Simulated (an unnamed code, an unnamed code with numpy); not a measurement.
# BeTe: band edges against volume, part 4 of 4

Wanted: the band edges of BeTe over a range of volumes. The cell was relaxed beforehand at this level; its volume lies 6.0 % under that of the starting entry.

unnamed code; DFT LDA, scalar-relativistic, plane waves, PAW.

So far, gap on the ground-state mesh (eV): step 2 (tight relaxation) 2.06; step 3 (another volume, V/V0 1.06) 2.22; step 11 (curvature at the band edges, V/V0 0.97) 1.94; step 14 (effective masses, V/V0 0.94) 1.80; step 17 (effective masses, V/V0 0.9) 1.60.

## (18) Another volume, V/V0 0.85

The next volume of the series.

The cell differs from the one that the last finished run ended in (a 3.773 → 3.705 Å, b 3.773 → 3.705 Å, c 6.251 → 6.122 Å).

The input, input.yaml:

```yaml
crystal:
  lattice:
    - [3.7052304727, 0.0, 0.0]
    - [-1.8526152363, 3.2088237162, 0.0]
    - [0.0, 0.0, 6.1224994134]
  atoms:
    - { symbol: Be, position: [0.6666666667, 0.3333333333, 0.5008167207] }
    - { symbol: Be, position: [0.3333333333, 0.6666666667, 0.0008167207] }
    - { symbol: Te, position: [0.6666666667, 0.3333333333, 0.8741842793] }
    - { symbol: Te, position: [0.3333333333, 0.6666666667, 0.3741842793] }
kpoints:
  mp_grid: { grid: [9, 9, 4] }
hamiltonian:
  xc: lda
scf:
  occupations: { method: gaussian, width: 0.02 }
output:
  forces: true
  stress: true
  eigenvalues: true
relax:
  adjacent_minimum: "off"
  f_tol: 0.001
  max_steps: 60
  cell: { stress_tol: 0.02, fix: [volume] }
```

Launch:

```console
> dft run input.yaml --threads 4 --pin off --max-ram 8192MiB --backend cpu --events-out ev --progress --plain --runs-dir out
```

Numbers of over 12 decimals in the logs are rounded to 6 here.

Log:

```text
[...]
Crystal: 4 atoms, lattice volume = 72.793 Å³
Basis set: ecut = 420 eV, 1401 PW (Γ)
Bands: 22, of which v1, the nominal top of the filled ones, is band 18 counted from 1 (17 counted from 0)
Symmetry: 12 space group operations
[...]
k-points: 36 of 324 (time reversal used)
[...]
cell:  # Å, volume = 72.7930 Å³
    - [3.699731, -2.8824676836515425e-11, 0]
    - [-1.849866, 3.204061, 0]
    - [0, 1.683965598493105e-19, 6.140714]
  atoms:
    - { symbol: Be, position: [0.666667, 0.333333, 0.501540] }
    - { symbol: Be, position: [0.333333, 0.666667, 0.00153967] }
    - { symbol: Te, position: [0.666667, 0.333333, 0.873461] }
    - { symbol: Te, position: [0.333333, 0.666667, 0.373461] }
[key lines of the parts left out:]
SCF converged after 6 iterations
Free energy (F): -13831.787281 eV
Fermi energy:    11.026615 eV
P = ⅓ Tr σ = 14.2526 GPa (142.526 kbar)
```

It took 17 s on 4 threads of Arm Neoverse N1, shared host; peak memory 0.41 GiB.

## (19) Band mesh and path, band mesh 18×18×8, V/V0 0.85

The input, input.yaml:

```yaml
crystal:
  lattice:
    - [3.6997310725, 0.0, 0.0]
    - [-1.8498655362, 3.204061096, 0.0]
    - [0.0, 0.0, 6.140714304]
  atoms:
    - { symbol: Be, position: [0.6666666667, 0.3333333333, 0.5015396701] }
    - { symbol: Be, position: [0.3333333333, 0.6666666667, 0.0015396701] }
    - { symbol: Te, position: [0.6666666667, 0.3333333333, 0.8734613299] }
    - { symbol: Te, position: [0.3333333333, 0.6666666667, 0.3734613299] }
kpoints:
  mp_grid: { grid: [9, 9, 4] }
  band_path:
    path:
      - [[0.0, 0.0, 0.0], [0.5, 0.0, 0.0], [0.33333333, 0.33333333, 0.0], [0.0, 0.0, 0.0], [0.0, 0.0, 0.5], [0.5, 0.0, 0.5], [0.33333333, 0.33333333, 0.5], [0.0, 0.0, 0.5]]
      - [[0.5, 0.0, 0.5], [0.5, 0.0, 0.0]]
      - [[0.33333333, 0.33333333, 0.5], [0.33333333, 0.33333333, 0.0]]
    npoints: 8
hamiltonian:
  xc: lda
scf:
  occupations: { method: gaussian, width: 0.01 }
  n_extra_bands: 10
output:
  eigenvalues: true
  boltztrap: { nscf_kmesh: [18, 18, 8] }
checkpoint:
  read: start.run
  write: ck
  compress: false
  write_wavefunctions: false
  write_every: 100000
```

Log:

```text
[...]
Crystal: 4 atoms, lattice volume = 72.793 Å³
Basis set: ecut = 420 eV, 1401 PW (Γ)
Bands: 28, of which v1, the nominal top of the filled ones, is band 18 counted from 1 (17 counted from 0)
Symmetry: 12 space group operations
[...]
k-points: 36 of 324 (time reversal used)
[...]
--- Band table (eV; the first three rows and the last of 36) ---
  k-point 0: bands = [... 14 lower, 8.7000, 9.9995, 10.3748, 10.3748, 13.4017, 13.4017, 13.6293, 13.6960, ... 6 higher]
  k-point 1: bands = [... 14 lower, 8.8831, 8.8831, 10.0307, 10.0307, 13.7147, 13.7234, 13.7234, 14.0753, ... 6 higher]
  k-point 2: bands = [... 14 lower, 9.3867, 9.3867, 9.3867, 9.3867, 13.9368, 13.9368, 14.4546, 14.4546, ... 6 higher]
  k-point 35: bands = [... 14 lower, 5.1079, 5.1079, 7.9967, 7.9967, 13.6353, 13.6353, 14.7515, 14.7515, ... 6 higher]
[key lines of the parts left out:]
SCF converged after 3 iterations
Free energy (F): -13831.787281 eV
Fermi energy:    11.026614 eV
```

Run time: 19 s. Hardware: 4 threads; peak memory 0.44 GiB.

The electronic bands at the labelled points (eV, zero at the Fermi level of the run; v1 is the highest filled band, c1 the lowest empty one):

```csv
point,v4,v3,v2,v1,c1,c2,c3,c4
Γ,-2.33,-1.03,-0.65,-0.65,2.38,2.38,2.60,2.67
M,-5.63,-4.25,-3.99,-2.33,1.09,3.09,3.47,3.64
K,-6.00,-4.67,-4.67,-4.63,0.65,5.80,5.80,6.52
Γ,-2.33,-1.03,-0.65,-0.65,2.38,2.38,2.60,2.67
A,-1.64,-1.64,-1.64,-1.64,2.91,2.91,3.43,3.43
L,-3.48,-3.48,-3.47,-3.47,1.49,1.49,2.51,2.51
H,-5.92,-5.92,-3.03,-3.03,2.61,2.61,3.73,3.73
A,-1.64,-1.64,-1.64,-1.64,2.91,2.91,3.43,3.43
jump to L,-3.48,-3.48,-3.47,-3.47,1.49,1.49,2.51,2.51
M,-5.63,-4.25,-3.99,-2.33,1.09,3.09,3.47,3.64
jump to H,-5.92,-5.92,-3.03,-3.03,2.61,2.61,3.73,3.73
K,-6.00,-4.67,-4.67,-4.63,0.65,5.80,5.80,6.52
```

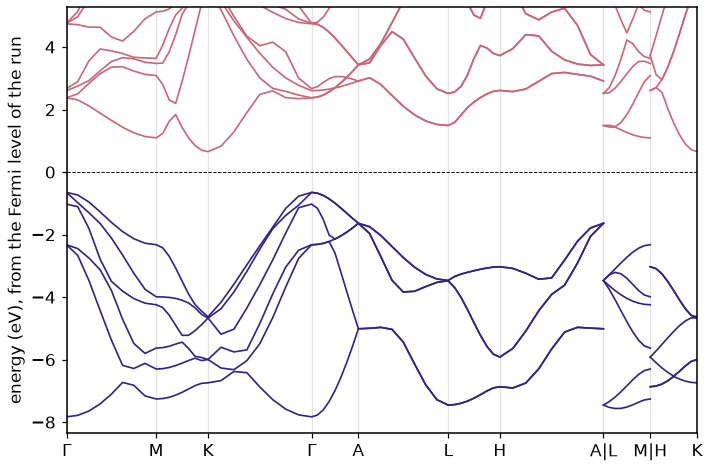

Electronic bands along the path; lines of filled and empty bands in two colours.

On this path the gap is indirect, 1.30 eV, with the valence top at Γ and the conduction bottom at K. The least direct gap is 3.03 eV.

## (20) Curvature at the band edges, V/V0 0.85

input.yaml, the sections that differ from step 19:

```yaml
kpoints:
  mp_grid: { grid: [9, 9, 4] }
output:
  eigenvalues: true
  eigenstates:
    kpoints:
      - [0.333333333, 0.333333333, 0.0]
      - [0.338043977, 0.330978011, 0.0]
      - [0.333333333, 0.337412871, 0.0]
      - [0.333333333, 0.333333333, 0.0078186]
      - [0.336664262, 0.334552538, 0.0]
      - [0.336664262, 0.328783201, 0.0]
      - [0.336664262, 0.331667869, 0.005528585]
      - [0.336664262, 0.331667869, -0.005528585]
      [... 151 more points cut here ...]
# crystal, hamiltonian, scf, checkpoint: as in step 19
```

Log:

```text
[...]
Crystal: 4 atoms, lattice volume = 72.793 Å³
Basis set: ecut = 420 eV, 1401 PW (Γ)
Bands: 28, of which v1, the nominal top of the filled ones, is band 18 counted from 1 (17 counted from 0)
Symmetry: 12 space group operations
[...]
k-points: 36 of 324 (time reversal used)
[...]
--- Band table (eV; the first three rows and the last of 36) ---
  k-point 0: bands = [... 14 lower, 8.7000, 9.9995, 10.3748, 10.3748, 13.4017, 13.4017, 13.6293, 13.6960, ... 6 higher]
  k-point 1: bands = [... 14 lower, 8.8831, 8.8831, 10.0307, 10.0307, 13.7147, 13.7234, 13.7234, 14.0753, ... 6 higher]
  k-point 2: bands = [... 14 lower, 9.3867, 9.3867, 9.3867, 9.3867, 13.9368, 13.9368, 14.4546, 14.4546, ... 6 higher]
  k-point 35: bands = [... 14 lower, 5.1079, 5.1079, 7.9967, 7.9967, 13.6353, 13.6353, 14.7515, 14.7515, ... 6 higher]
[key lines of the parts left out:]
SCF converged after 3 iterations
Free energy (F): -13831.787281 eV
Fermi energy:    11.026614 eV
```

Wall time 15 s (4 threads); peak memory 0.41 GiB; 58 s of CPU time.

Principal masses from central differences at 0.008 and 0.03 1/Å; none where several bands meet, where no mass tensor could be fitted or where the gap at the point is too small for a parabola. Band extrema:

```
      band  point      k1      k2  k3  valleys in the zone  degeneracy  E - E_VBM (eV)  direct gap there (eV)  m1 (m_e)  m2 (m_e)  m3 (m_e)  DOS mass of one valley (m_e)  conductivity mass (m_e)  non-parabolicity (1/eV)
conduction      K  0.3333  0.3333   0                    2           1           1.304                  5.283     0.245     0.409      0.41                         0.345                    0.335                        -
conduction      M       0    -0.5   0                    3           1           1.745                  3.419     0.135      1.36      1.39                         0.635                    0.339                        -
   valence      Γ       0       0   0                    1           2               0                  3.027         -         -         -                             -                        -                        -
```

At V/V0 = 0.85 the gap is 1.30 eV, from Γ to K, against 1.60 eV (Γ to K) at 0.9.

## (21) The series

This step: DFT LDA, scalar-relativistic, plane waves, PAW (unnamed code with numpy post-processing).

Series, by row:

```csv
V/V0,pressure (GPa),gap (eV),VBM,CBM,electron conductivity mass (m_e),hole conductivity mass (m_e)
1.06,-3.3,2.197,Γ,M,0.365,0.646
1.03,-1.77,2.151,Γ,M,0.361,0.622
0.97,2.06,1.937,Γ,K,0.358,0.593
0.94,4.45,1.799,Γ,K,0.352,0.572
0.9,8.25,1.595,Γ,K,0.344,0.543
0.85,14.25,1.304,Γ,K,0.335,0.49
```

The gap by pressure:

```
pressure (GPa)  gap (eV)
         -3.30      2.20
         -1.77      2.15
          2.06      1.94
          4.45      1.80
          8.25      1.60
         14.25      1.30
```

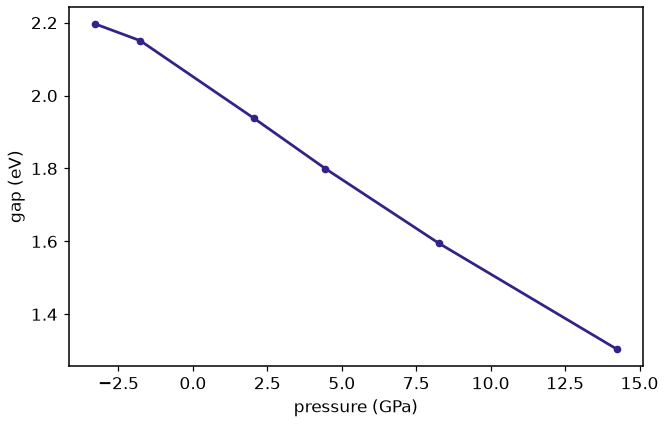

Gap, plotted against pressure.

## (22) Outcome

| Property | Result |
| --- | --- |
| V/V0, first and last | 1.06 and 0.85 |
| pressure (GPa), first and last | -3.3 and 14.25 |
| gap (eV), first and last | 2.197 and 1.304 |
| CBM, first and last | M and K |
| electron conductivity mass (m_e), first and last | 0.365 and 0.335 |
| hole conductivity mass (m_e), first and last | 0.646 and 0.49 |

The conduction-band minimum moves to another point within the series. The gap narrows with pressure over the whole range. A real crystal may change phase within this range. Semilocal functionals usually give gaps that are too small, and light masses that are too light along with them. Spin–orbit coupling is left out, which can shift and split bands of the heavier elements.

[Launcher and loader lines and one remark on files are left out of these logs.]

[Logs are printed without paths, hosts, clocks, repeated set-up lines and the standing remarks that a program may print on its own settings, such as how far it seeks lower states.]

[Hosts, paths, dates, database ids (printed as entryN), source tags and the programs' standing remarks are cut or masked in the printed files.]
